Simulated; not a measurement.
# Tc of Cs (Im-3m) from its phonons

What Tc do the phonons of Cs (Im-3m) give, and how does it depend on μ*? The cell shown first is a relaxed one, from steps not shown here.

Program: an electronic-structure code. Level of theory: DFT PBE, scalar-relativistic, plane waves, PseudoDojo norm-conserving pseudopotentials, in the first sound run; inputs show where later runs differ. Results are calculated unless marked as measured.

### Step 1. The cell after earlier relaxation steps

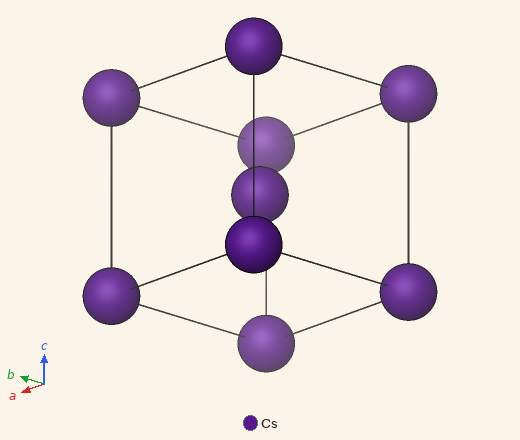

The cell as given, from a free direction (caesium purple). This picture shows the conventional cell, with its axes. Some periodic images of atoms are drawn too.

### Step 2. Coupling and resistivity: PseudoDojo files

The run that gives the couplings also evaluates McMillan's and Allen and Dynes's formulas and, where asked, the Eliashberg equations, over a range of μ*.

Contents of input.yaml:

```yaml
crystal:
  lattice:
    - [-3.0796505129, 3.0796505129, 3.0796505129]
    - [3.0796505129, -3.0796505129, 3.0796505129]
    - [3.0796505129, 3.0796505129, -3.0796505129]
  atoms:
    - { symbol: Cs, position: [0.0, 0.0, 0.0] }
kpoints:
  mp_grid: { grid: [6, 6, 6] }
hamiltonian:
  xc: pbe
  pseudopotentials: { kind: nc, accuracy: standard }
scf:
  occupations: { method: methfessel_paxton, width: 0.2 }
output:
  eigenvalues: true
phonons:
  method: dfpt
  qmesh: [2, 2, 2]
  temperatures: { t_max: 1000, t_step: 50 }
  qpath:
    path:
      - [[0.0, 0.0, 0.0], [0.5, -0.5, 0.5], [0.0, 0.0, 0.5], [0.0, 0.0, 0.0], [0.25, 0.25, 0.25], [0.5, -0.5, 0.5]]
      - [[0.25, 0.25, 0.25], [0.0, 0.0, 0.5]]
    npoints: 10
  electrical_resistivity:
    mesh: [8, 8, 8]
    temperatures: [20.0, 50.0, 80.0, 100.0, 150.0, 200.0, 273.0, 300.0, 400.0, 500.0, 600.0, 800.0]
  superconductivity: { mesh: [8, 8, 8], eliashberg_equations: false }
```

Command:

```sh
> dft run input.yaml --threads 4 --pin off --max-ram 10240MiB --backend cpu --events-out ev --progress --plain --runs-dir out
```

Numbers of over 12 decimals in the logs are rounded to 6 here.

What it wrote:

```text
Engine: dft, x86_64-unknown-linux-gnu
Pseudopotentials: kind: nc
Pseudopotential: Cs, nc, valence charge 9, recommended cutoff 680.284656 eV (normal), Cs.nc.paw (PseudoDojo's, or run here from an input of PseudoDojo's; its table is named by hamiltonian.pseudopotentials.accuracy)
Functional definition: PBE
  parameter kappa = 0.804
  parameter beta = 0.066725
  exchange = pbe_x(kappa = kappa, mu = beta*pi^2/3)
  correlation = pbe_c(beta = beta)
Crystal: 1 atoms, lattice volume = 116.833 Å³
Basis set: ecut = 680.284656 eV, 4729 PW (Γ), exchange–correlation on 96×96×96 points (8 copies of the dense FFT grid, shifted against one another)
Bands: 9, of which v1, the nominal top of the filled ones, is band 5 counted from 1 (4 counted from 0)
Symmetry: 48 space group operations
k-points: 16 of 216
Non-local potential: Cs, projectors of the file, l = 0: 2, l = 1: 2, l = 2: 2, l = 3: 2
Initial density: superposition of atomic densities (chi_scale 0.1, normalization cell)
Initial wavefunctions: pseudopotential atomic-orbital guess
Functional: x = pbe(κ = 0.804, μ = 0.219515), c = pbe(β = 0.066725)
SCF iter   1: F=—  HF=-636.104473 eV  |F-HF|=—  |Δ(HF+E_count)|=         —  Δρ=2.13e-3  dr2=1.89e-2  ethr=3.10e-3  ⟨swp⟩=6.2  Hψ=1243  notcnv=0
preconditioner: auto → Kerker (q_TF=auto, 1.780 Å⁻¹)  [metal: Δε(μ)=0.136 eV  Ē_g=2.747 eV  σ=0.200 eV  W_gap=0.50  n_scr=12 (ndim 8)  ℏωp=3.4 eV  f_vac=0.000  D(μ)=2.16/eV (n_scr^D=12)]
SCF iter   2: F=—  HF=-636.101764 eV  |F-HF|=—  |Δ(HF+E_count)|=   2.71e-3  S|Δr|=    0.00e0  Δρ=1.40e-3  dr2=9.44e-3  ethr=2.10e-4  ⟨swp⟩=1.0  Hψ=272  notcnv=0
SCF iter   3: F=—  HF=-636.100148 eV  |F-HF|=—  |Δ(HF+E_count)|=   1.62e-3  S|Δr|=    0.00e0  Δρ=5.51e-4  dr2=7.12e-4  ethr=1.05e-4  ⟨swp⟩=2.3  Hψ=204  notcnv=0
SCF iter   4: F=—  HF=-636.100410 eV  |F-HF|=—  |Δ(HF+E_count)|=   2.62e-4  S|Δr|=    0.00e0  Δρ=2.24e-4  dr2=3.45e-5  ethr=7.91e-6  ⟨swp⟩=2.5  Hψ=215  notcnv=0
SCF iter   5: F=—  HF=-636.100406 eV  |F-HF|=—  |Δ(HF+E_count)|=   3.63e-6  S|Δr|=    0.00e0  Δρ=2.92e-5  dr2=1.26e-6  ethr=3.84e-7  ⟨swp⟩=2.3  Hψ=214  notcnv=0
SCF iter   6: F=—  HF=-636.100394 eV  |F-HF|=—  |Δ(HF+E_count)|=   1.22e-5  S|Δr|=    0.00e0  Δρ=5.63e-6  dr2=6.83e-8  ethr=1.40e-8  ⟨swp⟩=1.9  Hψ=162  notcnv=0
SCF iter   7: F=—  HF=-636.100394 eV  |F-HF|=—  |Δ(HF+E_count)|=   1.64e-7  S|Δr|=    0.00e0  Δρ=9.46e-7  dr2=1.10e-9  ethr=7.59e-10  ⟨swp⟩=2.3  Hψ=210  notcnv=0
SCF iter   8: F=—  HF=-636.100394 eV  |F-HF|=—  |Δ(HF+E_count)|=   4.01e-9  S|Δr|=    0.00e0  Δρ=1.14e-7  dr2=1.29e-11  ethr=1.23e-11  ⟨swp⟩=2.4  Hψ=223  notcnv=0
SCF iter   9: F=-636.100394 eV  HF=-636.100394 eV  |F-HF|=2.61e-12  |Δ(HF+E_count)|=  4.59e-11  S|Δr|=    0.00e0  Δρ=2.35e-8  dr2=4.61e-13  ethr=1.00e-12  ⟨swp⟩=8.1  Hψ=919  notcnv=0
SCF 1 converged in 9 iterations: F = -636.100394 eV  dr2 = 4.61e-13
NSCF: frozen V_eff on 16 k-points
NSCF: frozen V_eff on 30 k-points
DFPT response loops at q = (0, 0, 0) (fractional): preconditioner auto → Kerker (q_TF=auto, 1.780 Å⁻¹) (partly filled bands, converged f_vac=0.000); β = 1.00, the filter's whole step (`scf.mixing.beta` (0.50) is not read by the response loops under this deck's `scf.mixing.preconditioner`; to damp them name `kerker` or `kerker_dos`, under which they read `scf.mixing.beta`, and type it under 1.00, their step now; both keys bind the ground state too); Broyden in place of MSR1
NSCF: frozen V_eff on 136 k-points
DFPT response loops at q = (0, 0, -0.5) (fractional): mixed as the last ones told, above
NSCF: frozen V_eff on 60 k-points
DFPT response loops at q = (-0.5, -0.5, -0.5) (fractional): mixed as the last ones told, above
SCF iter   1: F=—  HF=-636.104473 eV  |F-HF|=—  |Δ(HF+E_count)|=         —  Δρ=2.13e-3  dr2=1.89e-2  ethr=3.10e-3  ⟨swp⟩=6.2  Hψ=1243  notcnv=0
SCF iter   2: F=—  HF=-636.101764 eV  |F-HF|=—  |Δ(HF+E_count)|=   2.71e-3  S|Δr|=    0.00e0  Δρ=1.40e-3  dr2=9.44e-3  ethr=2.10e-4  ⟨swp⟩=1.0  Hψ=272  notcnv=0
SCF iter   3: F=—  HF=-636.100148 eV  |F-HF|=—  |Δ(HF+E_count)|=   1.62e-3  S|Δr|=    0.00e0  Δρ=5.51e-4  dr2=7.12e-4  ethr=1.05e-4  ⟨swp⟩=2.3  Hψ=204  notcnv=0
SCF iter   4: F=—  HF=-636.100410 eV  |F-HF|=—  |Δ(HF+E_count)|=   2.62e-4  S|Δr|=    0.00e0  Δρ=2.24e-4  dr2=3.45e-5  ethr=7.91e-6  ⟨swp⟩=2.5  Hψ=215  notcnv=0
SCF iter   5: F=—  HF=-636.100406 eV  |F-HF|=—  |Δ(HF+E_count)|=   3.63e-6  S|Δr|=    0.00e0  Δρ=2.92e-5  dr2=1.26e-6  ethr=3.84e-7  ⟨swp⟩=2.3  Hψ=214  notcnv=0
SCF iter   6: F=—  HF=-636.100394 eV  |F-HF|=—  |Δ(HF+E_count)|=   1.22e-5  S|Δr|=    0.00e0  Δρ=5.63e-6  dr2=6.83e-8  ethr=1.40e-8  ⟨swp⟩=1.9  Hψ=162  notcnv=0
SCF iter   7: F=—  HF=-636.100394 eV  |F-HF|=—  |Δ(HF+E_count)|=   1.64e-7  S|Δr|=    0.00e0  Δρ=9.46e-7  dr2=1.10e-9  ethr=7.59e-10  ⟨swp⟩=2.3  Hψ=210  notcnv=0
SCF iter   8: F=—  HF=-636.100394 eV  |F-HF|=—  |Δ(HF+E_count)|=   4.01e-9  S|Δr|=    0.00e0  Δρ=1.14e-7  dr2=1.29e-11  ethr=1.23e-11  ⟨swp⟩=2.4  Hψ=223  notcnv=0
SCF iter   9: F=-636.100394 eV  HF=-636.100394 eV  |F-HF|=2.61e-12  |Δ(HF+E_count)|=  4.63e-11  S|Δr|=    0.00e0  Δρ=2.42e-8  dr2=4.77e-13  ethr=1.00e-12  ⟨swp⟩=3.0  Hψ=340  notcnv=0
SCF 2 converged in 9 iterations: F = -636.100394 eV  dr2 = 4.77e-13
NSCF: frozen V_eff on 29 k-points
SCF converged after 9 iterations
Stability not checked: this state was not tested for a lower state beside it, because cold or Methfessel-Paxton smearing, or corrected tetrahedra, fill the levels in a way that the test cannot read (fill_not_monotonic; see scf.lower_state_search)
Free energy (F): -636.100394 eV
Harris-Foulkes:  -636.100394 eV  (|F-HF|=2.61e-12)
Internal energy: -636.090084 eV  (E = F + TS)
E sigma→0 (E₀):  -636.097817 eV
Entropy (-TS):   -0.010311 eV (-10.311 meV/atom)
Fermi energy:    2.184092 eV
--- Per-component energies (eV) ---
  E_band       = -92.692213
  E_kinetic    = 139.070891
  E_local      = -471.270135  (includes V_loc(G=0)·N_el)
  E_nonlocal   = 89.115571
  E_hartree    = 137.522508
  E_xc         = -185.952693
  E_vxc        = -124.653558  (∫ρ·V_xc dr)
  E_ewald      = -344.576225
  E_smearing   = -0.010311  (= −TS)
  E_closure    = 0.000000  (closes the sum)
  Σ components = -636.100394   (vs F -636.100394, Δ=0.00e0)
--- Band table (eV; the first three rows and the last of 16) ---
  k-point 0: bands = ["-21.6917", "-8.4347", "-8.4347", "-8.4347", "0.5176", "4.6639", "4.6639", "4.6639", "5.5120"]
  k-point 1: bands = ["-21.6902", "-8.4681", "-8.4456", "-8.4348", "0.8133", "4.3087", "4.3815", "4.9602", "5.2863"]
  k-point 2: bands = ["-21.6871", "-8.5329", "-8.4673", "-8.4348", "1.5772", "3.5214", "3.9826", "5.4385", "5.6042"]
[...]
400.00      4.8669e1              no      4.8669e1      4.8669e1      4.8669e1        5.8322e1          4.4049e1
    500.00      6.0583e1              no      6.0583e1      6.0583e1      6.0583e1        7.1968e1          5.4979e1
    600.00      7.2419e1              no      7.2419e1      7.2419e1      7.2419e1        8.5347e1          6.5911e1
    800.00      9.5593e1              no      9.5593e1      9.5593e1      9.5593e1        1.1165e2          8.7518e1
  mean free path at 20 K (of a tensor a third of its trace): 189 nm by what each carries, 150 by the Fermi surface alone
  Hall coefficient in a weak field at 20 K (a third of the trace): -6.064e-10 m³/C (as a tensor it moves by 3.1 % between the two finest meshes); by each state's relaxation time: -6.488e-10 m³/C; by a constant relaxation time: -5.807e-10 m³/C
  mean free path at 50 K (of a tensor a third of its trace): 61.8 nm by what each carries, 52.2 by the Fermi surface alone
  Hall coefficient in a weak field at 50 K (a third of the trace): -5.973e-10 m³/C (as a tensor it moves by 16.9 % between the two finest meshes); by each state's relaxation time: -6.213e-10 m³/C; by a constant relaxation time: -5.781e-10 m³/C
  mean free path at 80 K (of a tensor a third of its trace): 37.7 nm by what each carries, 32.0 by the Fermi surface alone
  Hall coefficient in a weak field at 80 K (a third of the trace): -5.994e-10 m³/C (as a tensor it moves by 23.9 % between the two finest meshes); by each state's relaxation time: -6.216e-10 m³/C; by a constant relaxation time: -5.770e-10 m³/C
  mean free path at 100 K (of a tensor a third of its trace): 29.9 nm by what each carries, 25.4 by the Fermi surface alone
  Hall coefficient in a weak field at 100 K (a third of the trace): -6.021e-10 m³/C (as a tensor it moves by 21.0 % between the two finest meshes); by each state's relaxation time: -6.239e-10 m³/C; by a constant relaxation time: -5.764e-10 m³/C
  mean free path at 150 K (of a tensor a third of its trace): 19.7 nm by what each carries, 16.6 by the Fermi surface alone
  Hall coefficient in a weak field at 150 K (a third of the trace): -6.088e-10 m³/C (as a tensor it moves by 15.5 % between the two finest meshes); by each state's relaxation time: -6.303e-10 m³/C; by a constant relaxation time: -5.750e-10 m³/C
  mean free path at 200 K (of a tensor a third of its trace): 14.7 nm by what each carries, 12.4 by the Fermi surface alone
  Hall coefficient in a weak field at 200 K (a third of the trace): -6.150e-10 m³/C (as a tensor it moves by 12.2 % between the two finest meshes); by each state's relaxation time: -6.371e-10 m³/C; by a constant relaxation time: -5.734e-10 m³/C
  mean free path at 273 K (of a tensor a third of its trace): 10.8 nm by what each carries, 9.05 by the Fermi surface alone
  Hall coefficient in a weak field at 273 K (a third of the trace): -6.162e-10 m³/C (as a tensor it moves by 8.8 % between the two finest meshes); by each state's relaxation time: -6.380e-10 m³/C; by a constant relaxation time: -5.708e-10 m³/C
  mean free path at 300 K (of a tensor a third of its trace): 9.84 nm by what each carries, 8.25 by the Fermi surface alone
  Hall coefficient in a weak field at 300 K (a third of the trace): -6.166e-10 m³/C (as a tensor it moves by 8.1 % between the two finest meshes); by each state's relaxation time: -6.387e-10 m³/C; by a constant relaxation time: -5.698e-10 m³/C
  mean free path at 400 K (of a tensor a third of its trace): 7.46 nm by what each carries, 6.23 by the Fermi surface alone
  Hall coefficient in a weak field at 400 K (a third of the trace): -6.190e-10 m³/C (as a tensor it moves by 6.8 % between the two finest meshes); by each state's relaxation time: -6.415e-10 m³/C; by a constant relaxation time: -5.660e-10 m³/C
  mean free path at 500 K (of a tensor a third of its trace): 6.02 nm by what each carries, 5.00 by the Fermi surface alone
  Hall coefficient in a weak field at 500 K (a third of the trace): -6.215e-10 m³/C (as a tensor it moves by 4.3 % between the two finest meshes); by each state's relaxation time: -6.444e-10 m³/C; by a constant relaxation time: -5.623e-10 m³/C
  mean free path at 600 K (of a tensor a third of its trace): 5.05 nm by what each carries, 4.18 by the Fermi surface alone
  Hall coefficient in a weak field at 600 K (a third of the trace): -6.225e-10 m³/C (as a tensor it moves by 7.2 % between the two finest meshes); by each state's relaxation time: -6.457e-10 m³/C; by a constant relaxation time: -5.586e-10 m³/C
  mean free path at 800 K (of a tensor a third of its trace): 3.86 nm by what each carries, 3.17 by the Fermi surface alone
  Hall coefficient in a weak field at 800 K (a third of the trace): -6.251e-10 m³/C (as a tensor it moves by 7.0 % between the two finest meshes); by each state's relaxation time: -6.494e-10 m³/C; by a constant relaxation time: -5.516e-10 m³/C
  the resistivity times a path that all electrons share, by the Fermi surface of the deck's mesh alone (a third of the trace): 3.030e-15 Ω·m²
  not converged in the mesh (λ; λ_tr; the resistivity at 20 K by 69.01 %; the resistivity at 50 K by 48.08 %; the resistivity at 80 K by 45.51 %; the resistivity at 100 K by 52.36 %; the resistivity at 150 K by 46.92 %; the resistivity at 200 K by 45.16 %; the resistivity at 273 K by 43.17 %; the resistivity at 300 K by 41.83 %; the resistivity at 400 K by 41.01 %; the resistivity at 500 K by 38.00 %; the resistivity [...]
  vibrations of 8 cells: unjudged by the run; compare a larger repeat
  the changes of the potential over all sites missed a rigid shift's by 0.00 % (the site terms' by 0.00 %)
  between the force constants' wavevectors the phonons are obtained by Fourier interpolation alone: along a vector of fewer than three repeats the shortest translation of the supercell is 10.668 Å, and under 13.335 Å the phonon self-energy is left out by default: enlarge phonons.supercell (under dfpt, phonons.qmesh)
--- Superconductivity: potentials and phonons of a 2×2×2 supercell ---
  pairing by harmonic phonons, in the closed forms alone; spin fluctuations are left out, and so is spin–orbit coupling
           mesh         λ    ħω_log (meV)  μ* declared at (meV)
          8×8×8    0.2638           1.454                2.269
          4×4×4    0.7955           0.967                1.832
  λ by the species' shares of the modes' patterns: Cs 0.2638
  transition temperature on the deck's mesh (K), isotropic and anisotropic, restricted to the Fermi surface (FSR) and over the full bandwidth (FBW), and the last with the density of states resolved in a narrower window:
        μ*   McMillan   Allen–Dynes      iso. FSR      iso. FBW    aniso. FSR    aniso. FBW  narrow window
      0.08      0.006         0.006             -             -             -             -              -
      0.10      0.002         0.002             -             -             -             -              -
      0.12      0.000         0.000             -             -             -             -              -
      0.13      0.000         0.000             -             -             -             -              -
      0.14      0.000         0.000             -             -             -             -              -
      0.16      0.000         0.000             -             -             -             -              -
      0.20      0.000         0.000             -             -             -             -              -
  not judged without the Eliashberg equations: between neighbouring meshes, the two finest first, λ moves by 201.60 %
  vibrations of 8 cells: unjudged by the run; compare a larger repeat
  the changes of the potential over all sites missed a rigid shift's by 0.00 % (the site terms' by 0.00 %)
  between the force constants' wavevectors the phonons are obtained by Fourier interpolation alone: along a vector of fewer than three repeats the shortest translation of the supercell is 10.668 Å, and under 13.335 Å the phonon self-energy is left out by default: enlarge phonons.supercell (under dfpt, phonons.qmesh)
```

Run time: 14 s. Hardware: 4 threads of Intel Xeon 6975P-C (Granite Rapids), shared host; peak memory 1.4 GiB; 48 s of CPU time.

Reading the cycles: dr2 is the Hartree energy of the density residual (eV), the measure of convergence; HF is the Harris–Foulkes estimate of the energy, which meets the free energy F at convergence.

This step gave:

```yaml
volume_per_atom: 116.8 Å³
metallic_on_mesh: yes
gap_on_the_k_mesh: 0 eV
zero_point_energy: 0.004106 eV/cell
share_of_imaginary_modes_in_the_plain_interpolation_between_solved_wavevectors: 0
highest_frequency_solved_or_plainly_interpolated: 35.12 cm⁻¹
debye_temperature_second_moment: 44 K
resistivity_at_300_k: 36.72 μΩ cm
coupling_constant_lambda: 0.2638
density_of_states_at_the_fermi_level: 0.6498 states/eV a spin and cell
log_mean_phonon_energy_omega_log: 1.454 meV
transport_coupling_constant_lambda_tr: 0.3082, 0.3082, 0.3082 (xx, yy, zz)
drude_plasma_energy: 3.052, 3.052, 3.052 eV (xx, yy, zz)
resistivity_times_mean_free_path: 30.3, 30.3, 30.3 × 10⁻¹⁶ Ω m² (xx, yy, zz)
second_moment_phonon_energy_omega: 2.269 meV
coupling_lambda_by_branch: 0.15, 0.0386, 0.0747 (branches by rank of frequency)
```

An empty cell: under 1 mK by a formula, or no transition down to the floor of the Eliashberg search. Transition temperatures:

```csv
μ*,McMillan Tc (K),Allen–Dynes Tc (K)
0.08,0.00636,0.00643
0.1,0.00189,0.0019
0.12,-,-
0.13,-,-
0.14,-,-
0.16,-,-
0.2,-,-
```

(Continued in part 2 of 2.)

[Logs are printed without paths, hosts, clocks, repeated set-up lines and the standing remarks that a program may print on its own settings, such as how far it seeks lower states.]

[Hosts, paths, dates, database ids (printed as entryN), source tags and the programs' standing remarks are cut or masked in the printed files.]
